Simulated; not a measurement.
# Formation energy of K_i in KBr

A K interstitial, placed in a void with 8 neighbours (K_i) in KBr (Fm3̄m), in a supercell of 54 atoms. The total energies were computed with PBEsol. Zero on the horizontal axis is the valence edge.

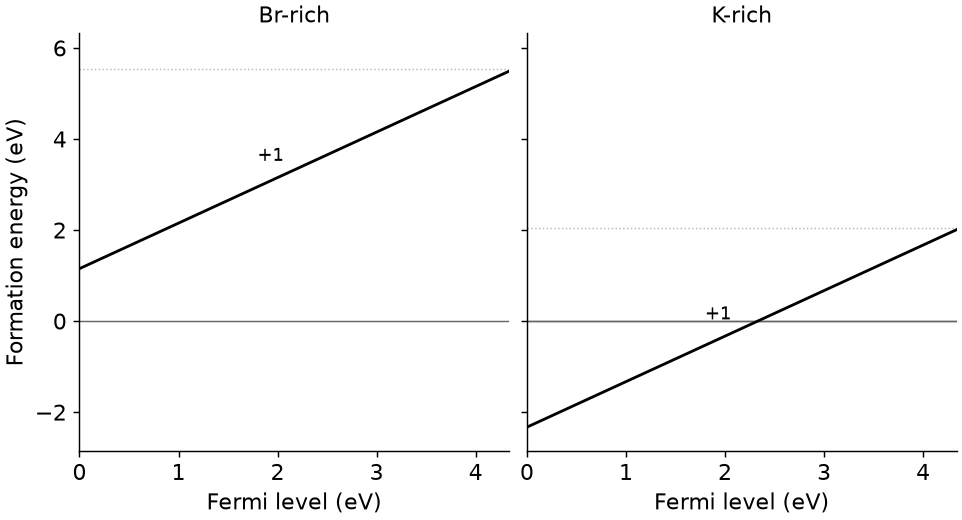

Of the charge states that were run, from +1 to −1, +1 is the lowest for every Fermi level in the gap, so no transition level lies there. Going from Br-rich to K-rich conditions lowers all formation energies by 3.48 eV and leaves the transition levels where they are. Dotted lines continue the other charge states. Under K-rich conditions the energy falls below zero for some positions of the Fermi level, where the crystal would take up the defect by itself. Compounds other than the host aren't considered in these limits. Charge states from +1 to −1 were run. In charge state −1 carriers would sit in a band of the host, so it is left out. Only this site was run; in some charge states another one may be lower. Charged states carry corrections for the periodic images and the potential's zero, of up to 0.48 eV. PBEsol gives a gap of 4.34 eV, probably less than the measured one, and it can misplace deep levels by an eV or more.

Measured cost of this study's runs, whether or not they are used above, all on 8 threads of Intel Xeon Platinum 8259CL at 2.50GHz (Skylake/Cascade Lake), shared host:

| run | level | formula | atoms | charge | k-mesh | cutoff | runs | wall time |
| --- | --- | --- | --- | --- | --- | --- | --- | --- |
| relaxation of atoms | PBEsol | K28Br27 | 55 | -1 | 1×1×1 | 420 eV | 1 | 72 s |
| relaxation of atoms | PBEsol, spin-polarised | K28Br27 | 55 | 0 | 1×1×1 | 420 eV | 1 | 2.1 min |
| relaxation of atoms | PBEsol | K28Br27 | 55 | +1 | 1×1×1 | 420 eV | 1 | 64 s |
| SCF and bands | PBEsol | KBr | 2 | 0 | 3×3×3 | 420 eV | 1 | 1.1 s |
| SCF, from a saved state | PBEsol | K28Br27 | 55 | -1 | 2×2×2 | 420 eV | 1 | 1.7 min |
| SCF, from a saved state | PBEsol, spin-polarised | K28Br27 | 55 | 0 | 2×2×2 | 420 eV | 2 | 2.9 min each |
| SCF and fields at the nuclei, from a saved state | PBEsol, spin-polarised | K28Br27 | 55 | 0 | 2×2×2 | 420 eV | 1 | 3.2 min |
| SCF, from a saved state | PBEsol | K28Br27 | 55 | +1 | 2×2×2 | 420 eV | 1 | 93 s |
| SCF and bands | PBEsol | KBr | 2 | 0 | 6×6×6 | 420 eV | 1 | 1.2 s |
| place-levels (post-processing) | PBEsol | K28Br27 | 55 | 0 | – | – | 1 | 0.53 s |

Each time is that of one step. Some steps read the files of earlier runs, which need not all be listed here.
